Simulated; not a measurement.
# CsCl, CsBr and CsI side by side

CsCl, CsBr and CsI in one structure type (Pm3̄m), each computed with PBE. They differ in one element alone, Cl, Br and I, which stand in one column of the periodic table. Each panel has its zero at its own valence-band top.

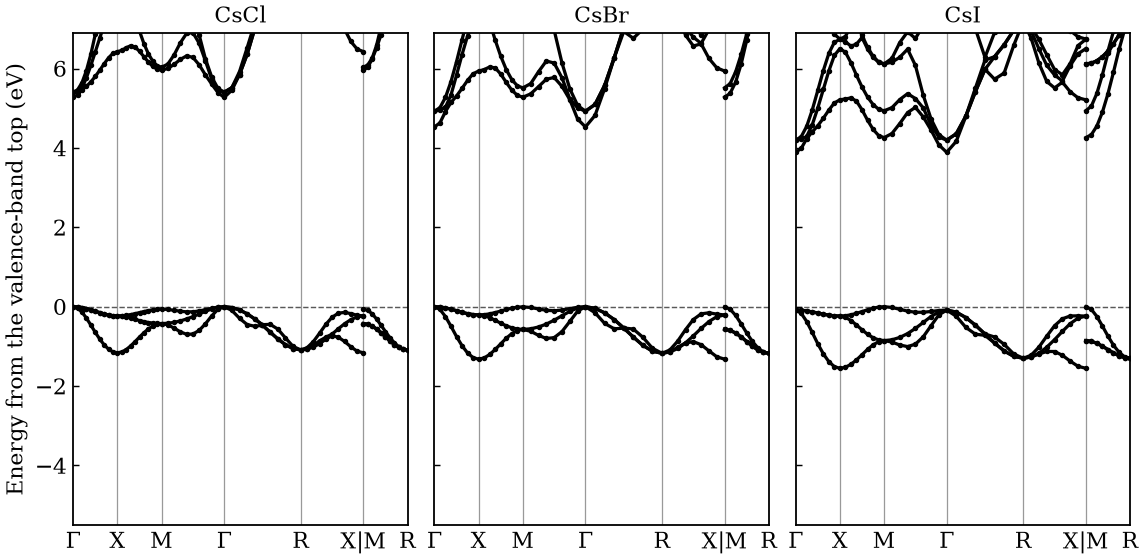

| compound | a (Å) | gap on the path (eV) | kind | valence top | conduction bottom |
| --- | --- | --- | --- | --- | --- |
| CsCl | 4.12 | 5.27 | direct | Γ | Γ |
| CsBr | 4.29 | 4.53 | direct | Γ | Γ |
| CsI | 4.57 | 3.89 | indirect | M | Γ |

From CsCl to CsI the gap falls at each step, from 5.27 to 3.89 eV. CsCl is direct, CsBr is direct and CsI is indirect. Spin–orbit coupling is left out, which matters most for the heaviest of them.

Run times and hardware (PBE, 2 atoms, cutoff 420 eV), on shared hosts:

| run | formula | k-mesh | dense mesh | hardware | wall time |
| --- | --- | --- | --- | --- | --- |
| SCF, optical response and bands | CsCl | 6×6×6 | 8×8×8 | 4 threads of Intel Xeon Platinum 8375C at 2.90GHz (Ice Lake) | 4.4 s |
| SCF and bands | CsBr | 5×5×5 | – | 4 threads of Arm Neoverse N1 | 1.1 s |
| SCF and bands | CsI | 5×5×5 | – | 4 threads of Arm Neoverse V1 | 1.3 s |
